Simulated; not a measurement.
# SbF₃: a spread of methods and bases

Aim: run SbF₃ under a spread of inputs, and see what each costs and gives.

Program: an electronic-structure code, Gaussian basis. Level of theory: the settings change from run to run. These are calculated values, not measurements.

**1. The geometry**

The geometry comes from an earlier relaxation with PBE0-D4 in a triple-zeta def2 set; it is a stationary point. Sb takes a core potential in def2 sets; no spin-orbit term is included.

4 atoms, charge 0, spin multiplicity 1.

Atoms are counted from 1 here; the program's logs count them from 0.

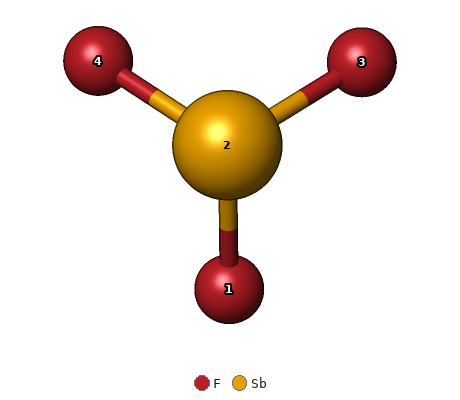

The structure; fluorine red, antimony amber; atoms are numbered from 1 in the order of the file.

Coordinates:

```
F    -1.5210   -0.3546    0.3931
Sb    0.1397    0.5354    0.4828
F     1.1651   -1.0479    0.4828
F     0.2717    0.8068   -1.3792
```

**2. B3LYP/def2-mTZVPP**

Options: charge -1, multiplicity 2, high accuracy.

File in.yaml:

```yaml
crystal:
  periodic: [false, false, false]
  atoms:
    - {symbol: F, position_ang: [-1.521026, -0.354643, 0.393088]}
    - {symbol: Sb, position_ang: [0.139690, 0.535402, 0.482839]}
    - {symbol: F, position_ang: [1.165097, -1.047857, 0.482842]}
    - {symbol: F, position_ang: [0.271739, 0.806799, -1.379169]}
basis:
  gaussian: {orbitals: def2-mTZVPP}
total_charge: -1
magnetization: {spin_polarized: true, initial_magnetization: 1}
hamiltonian: {xc: {name: B3LYP}}
accuracy: high
output: {forces: true}
```

Started as:

```console
> dft run in.yaml --threads 2 --pin off --events-out ev --progress --plain --max-ram 22528MiB --backend cpu
```

Log:

```text
Functional definition: B3LYP
  name "B3LYP"
  cite "Stephens, Devlin, Chabalowski & Frisch, J. Phys. Chem. 98, 11623 (1994) doi:10.1021/j100096a001"
  cite "Becke, Phys. Rev. A 38, 3098 (1988) doi:10.1103/PhysRevA.38.3098"
  cite "Lee, Yang & Parr, Phys. Rev. B 37, 785 (1988) doi:10.1103/PhysRevB.37.785"
  cite "Vosko, Wilk & Nusair, Can. J. Phys. 58, 1200 (1980) doi:10.1139/p80-159"
  parameter a0 = 0.2
  parameter ax = 0.72
  parameter ac = 0.81
  exchange = (1 - a0 - ax)*slater_x + ax*b88_x + a0*exact_x
  correlation = (1 - ac)*vwn_rpa_c + ac*lyp_c
2149 factors; integrals over basis functions are off by at most 3.1e-9 eV
mean field evaluation 1: about -14695.4906 eV, gradient 1.3e1 eV
mean field evaluation 2: about -14695.6294 eV, gradient 1.4e1 eV
mean field evaluation 4: about -14696.2067 eV, gradient 6.6e-1 eV
mean field evaluation 8: about -14696.2934 eV, gradient 1.6e-1 eV
mean field evaluation 16: about -14696.2935 eV, gradient 1.4e-4 eV
mean field evaluation 32: about -14696.2935 eV, gradient 6.9e-7 eV
mean field evaluation 64: about -14696.2938 eV, gradient 2.2e-8 eV
mean field -14696.29377722 eV, -540.0788348072 hartree, gradient 2.1e-8 eV, S^2 0.751994; 7 other end points of the search recorded, 0 dependent functions left out
the calculation of the forces begins
reference -14696.29381090 eV, -540.0788360450 hartree; 26, 25 occupied and 82, 83 virtual orbitals, 2149 factors
WARN: the results are in doubt because the forces break the atoms' symmetry
Total energy: -14696.29381090 eV, -540.0788360450 hartree
Atom 0 at    -1.521026    -0.354643     0.393088 Å, force    -2.762948    -1.599068    -1.255796 eV/Å
Atom 1 at     0.139690     0.535402     0.482839 Å, force     2.212519     3.974338     4.808923 eV/Å
Atom 2 at     1.165097    -1.047857     0.482842 Å, force     1.188968    -2.169946    -0.200801 eV/Å
Atom 3 at     0.271739     0.806799    -1.379169 Å, force    -0.638539    -0.205323    -3.352327 eV/Å
Dipole moment:    -0.009771     0.252184     0.157002 e Å
In doubt: the forces break the atoms' symmetry
```

Wall time 49 s (2 threads of AMD EPYC 7R13, shared host); peak memory 0.68 GiB.

Largest force 6.619 eV/Å, ⟨S²⟩ 0.752. The log holds a warning on this run.

**3. RPA/def2-TZVPP**

This run has charge +1, multiplicity 2, restricted open-shell orbitals, a grid of angular degree 23, finite nuclei, high accuracy.

File in.yaml:

```yaml
crystal:
  periodic: [false, false, false]
  atoms:
    - {symbol: F, position_ang: [-1.521026, -0.354643, 0.393088]}
    - {symbol: Sb, position_ang: [0.139690, 0.535402, 0.482839]}
    - {symbol: F, position_ang: [1.165097, -1.047857, 0.482842]}
    - {symbol: F, position_ang: [0.271739, 0.806799, -1.379169]}
basis:
  gaussian: {orbitals: def2-TZVPP, final_grid: {core_spheres: 8, valence_spheres: 7, degree: 23}, nuclear_model: gaussian}
total_charge: 1
magnetization: {spin_polarized: false, initial_magnetization: 1}
hamiltonian: {xc: {name: r2SCAN}}
correlation: {method: rpa}
accuracy: high
```

The command is unchanged.

Log:

```text
Functional definition: r2SCAN
  name "r2SCAN"
  cite "Furness, Kaplan, Ning, Perdew & Sun, J. Phys. Chem. Lett. 11, 8208 (2020) doi:10.1021/acs.jpclett.0c02405"
  cite "Furness, Kaplan, Ning, Perdew & Sun, J. Phys. Chem. Lett. 11, 9248 (2020) doi:10.1021/acs.jpclett.0c03077"
  parent r2scan
  parameter k0 = 0.174
  parameter k1 = 0.065
  parameter a1 = 4.9479
  exchange = r2scan_x(k0 = k0, k1 = k1, a1 = a1)
  correlation = r2scan_c
2473 factors; integrals over basis functions are off by at most 1.6e-8 eV
mean field evaluation 1: about -14660.6249 eV, gradient 1.2e2 eV
mean field evaluation 2: about -14660.6181 eV, gradient 1.2e2 eV
mean field evaluation 4: about -14681.6864 eV, gradient 1.5e1 eV
mean field evaluation 8: about -14682.1307 eV, gradient 2.9e-1 eV
mean field evaluation 16: about -14682.1259 eV, gradient 1.7e-3 eV
mean field evaluation 32: about -14680.5446 eV, gradient 8.0e-1 eV
mean field evaluation 64: about -14680.6261 eV, gradient 3.8e-8 eV
mean field evaluation 96: about -14680.9751 eV, gradient 4.7e0 eV
mean field -14682.12585902 eV, -539.5581734165 hartree, gradient 2.6e-8 eV, S^2 0.750000; 5 other end points of the search recorded, 0 dependent functions left out
mean field evaluation 128: about -14622.6610 eV, gradient 4.7e-1 eV
7 core orbitals not correlated: weight in the atoms' cores, before any rotation towards them, 1.000 or more for the frozen orbitals, at most 0.000 for the correlated occupied ones
reference -14620.80236958 eV, -537.3045767463 hartree; 18, 17 occupied and 118, 119 virtual orbitals, 2473 factors
Total energy: -14662.06208017 eV, -538.8208431436 hartree
```

Run time: 36 s. Hardware: 2 threads of AMD EPYC 7R13, shared host; peak memory 0.89 GiB.

**4. SPW92/def2-TZVP**

Set apart from the defaults: atoms shaken by 0.15 Å.

File in.yaml:

```yaml
crystal:
  periodic: [false, false, false]
  atoms:
    - {symbol: F, position_ang: [-1.506269, -0.374617, 0.270404]}
    - {symbol: Sb, position_ang: [-0.062914, 0.451051, 0.403805]}
    - {symbol: F, position_ang: [1.246078, -1.243753, 0.319680]}
    - {symbol: F, position_ang: [0.116593, 0.862975, -1.336015]}
basis:
  gaussian: {orbitals: def2-TZVP}
hamiltonian: {xc: {name: SPW92}}
output: {forces: true}
```

The command is unchanged.

Log:

```text
Functional definition: SPW92
  name "SPW92"
  cite "Dirac, Proc. Camb. Phil. Soc. 26, 376 (1930) doi:10.1017/S0305004100016108"
  cite "Slater, Phys. Rev. 81, 385 (1951) doi:10.1103/PhysRev.81.385"
  cite "Perdew & Wang, Phys. Rev. B 45, 13244 (1992) doi:10.1103/PhysRevB.45.13244"
  exchange = slater_x
  correlation = pw_c
851 factors; their error is unknown
mean field evaluation 1: about -14625.5876 eV, gradient 6.6e1 eV
mean field evaluation 2: about -14527.3891 eV, gradient 2.4e2 eV
mean field evaluation 4: about -14631.3986 eV, gradient 2.1e1 eV
mean field evaluation 8: about -14632.0098 eV, gradient 1.5e-1 eV
mean field evaluation 16: about -14632.0016 eV, gradient 6.6e-3 eV
mean field -14632.00164493 eV, -537.7161425243 hartree, gradient 3.0e-5 eV, S^2 0.000000; 0 other end points of the search recorded, 0 dependent functions left out
the calculation of the forces begins
reference -14632.00167578 eV, -537.7161436578 hartree; 25, 25 occupied and 118, 118 virtual orbitals, 851 factors
Total energy: -14632.00167578 eV, -537.7161436578 hartree
Atom 0 at    -1.506269    -0.374617     0.270404 Å, force    -8.692327    -5.116789    -1.037395 eV/Å
Atom 1 at    -0.062914     0.451051     0.403805 Å, force    10.558313     2.163377     3.844707 eV/Å
Atom 2 at     1.246078    -1.243753     0.319680 Å, force    -1.988849     2.375236     0.105994 eV/Å
Atom 3 at     0.116593     0.862975    -1.336015 Å, force     0.122863     0.578177    -2.913305 eV/Å
Dipole moment:    -0.323087     0.628758     0.402707 e Å
```

It took 1.4 s on 2 threads of AMD EPYC 7R13, shared host.

Largest force 11.443 eV/Å, dipole 3.91 D.

**5. B3LYP5/def2-SVPD**

Options: charge +1, multiplicity 2, the search for lower states set to full.

File in.yaml:

```yaml
crystal:
  periodic: [false, false, false]
  atoms:
    - {symbol: F, position_ang: [-1.521026, -0.354643, 0.393088]}
    - {symbol: Sb, position_ang: [0.139690, 0.535402, 0.482839]}
    - {symbol: F, position_ang: [1.165097, -1.047857, 0.482842]}
    - {symbol: F, position_ang: [0.271739, 0.806799, -1.379169]}
basis:
  gaussian: {orbitals: def2-SVPD}
total_charge: 1
magnetization: {spin_polarized: true, initial_magnetization: 1}
hamiltonian: {xc: {name: B3LYP5}}
scf: {lower_state_search: full}
output: {forces: true}
```

Same command.

Log:

```text
Functional definition: B3LYP5
  name "B3LYP5"
  cite "Stephens, Devlin, Chabalowski & Frisch, J. Phys. Chem. 98, 11623 (1994) doi:10.1021/j100096a001"
  cite "Becke, Phys. Rev. A 38, 3098 (1988) doi:10.1103/PhysRevA.38.3098"
  cite "Lee, Yang & Parr, Phys. Rev. B 37, 785 (1988) doi:10.1103/PhysRevB.37.785"
  cite "Vosko, Wilk & Nusair, Can. J. Phys. 58, 1200 (1980) doi:10.1139/p80-159"
  parameter a0 = 0.2
  parameter ax = 0.72
  parameter ac = 0.81
  exchange = (1 - a0 - ax)*slater_x + ax*b88_x + a0*exact_x
  correlation = (1 - ac)*vwn5_c + ac*lyp_c
1078 factors; integrals over basis functions are off by at most 1.4e-4 eV
mean field evaluation 1: about -14648.4959 eV, gradient 7.6e1 eV
mean field evaluation 2: about -14648.5653 eV, gradient 7.6e1 eV
mean field evaluation 4: about -14669.0191 eV, gradient 7.0e0 eV
mean field evaluation 8: about -14669.3868 eV, gradient 5.5e-1 eV
mean field evaluation 16: about -14669.4052 eV, gradient 1.4e-3 eV
mean field evaluation 32: about -14628.7661 eV, gradient 1.7e1 eV
mean field evaluation 64: about -14669.4052 eV, gradient 3.8e-2 eV
mean field evaluation 96: about -14620.4252 eV, gradient 1.0e2 eV
mean field -14669.40517674 eV, -539.0906969653 hartree, gradient 2.6e-5 eV, S^2 0.758113; 5 other end points of the search recorded, 0 dependent functions left out
the calculation of the forces begins
reference -14669.40541153 eV, -539.0907055935 hartree; 25, 24 occupied and 76, 77 virtual orbitals, 1078 factors
Total energy: -14669.40541153 eV, -539.0907055935 hartree
Atom 0 at    -1.521026    -0.354643     0.393088 Å, force    -0.673897     0.076489     0.399510 eV/Å
Atom 1 at     0.139690     0.535402     0.482839 Å, force    -0.102852    -0.452022    -0.400890 eV/Å
Atom 2 at     1.165097    -1.047857     0.482842 Å, force     0.600099    -0.251786     0.441985 eV/Å
Atom 3 at     0.271739     0.806799    -1.379169 Å, force     0.176650     0.627318    -0.440605 eV/Å
Dipole moment:     0.151713     0.663715     0.588304 e Å
```

Run time: 9 s. Hardware: 2 threads of AMD EPYC 7R13, shared host; peak memory 0.44 GiB.

Largest force 0.787 eV/Å, ⟨S²⟩ 0.758.

**6. PBEsol/STO-3G**

Options: coordinates scaled by 1.05, the search for lower states set to light.

File in.yaml:

```yaml
crystal:
  periodic: [false, false, false]
  atoms:
    - {symbol: F, position_ang: [-1.597077, -0.372375, 0.412743]}
    - {symbol: Sb, position_ang: [0.146674, 0.562172, 0.506981]}
    - {symbol: F, position_ang: [1.223352, -1.100250, 0.506985]}
    - {symbol: F, position_ang: [0.285326, 0.847139, -1.448127]}
basis:
  gaussian: {orbitals: STO-3G}
hamiltonian: {xc: {name: PBEsol}}
scf: {lower_state_search: light}
```

Launched as before.

Log:

```text
Functional definition: PBEsol
  name "PBEsol"
  cite "Perdew et al., Phys. Rev. Lett. 100, 136406 (2008) doi:10.1103/PhysRevLett.100.136406"
  cite "Perdew, Burke & Ernzerhof, Phys. Rev. Lett. 77, 3865 (1996) doi:10.1103/PhysRevLett.77.3865"
  parent pbesol
  exchange = pbesol_x
  correlation = pbesol_c
491 factors; integrals over basis functions are off by at most 3.6e-5 eV
mean field evaluation 1: about -178073.4792 eV, gradient 1.6e1 eV
mean field evaluation 2: about -178070.5271 eV, gradient 3.1e1 eV
mean field evaluation 4: about -178074.8607 eV, gradient 8.1e-2 eV
mean field evaluation 8: about -178074.8039 eV, gradient 1.3e-3 eV
mean field -178074.80384699 eV, -6544.1283379394 hartree, gradient 3.1e-5 eV, S^2 0.000000; 0 other end points of the search recorded, 0 dependent functions left out
reference -178074.80385930 eV, -6544.1283383921 hartree; 39, 39 occupied and 3, 3 virtual orbitals, 491 factors
Total energy: -178074.80385930 eV, -6544.1283383921 hartree
```

It took 0.75 s on 2 threads of AMD EPYC 7R13, shared host.

(Part 1 of 2 ends here.)
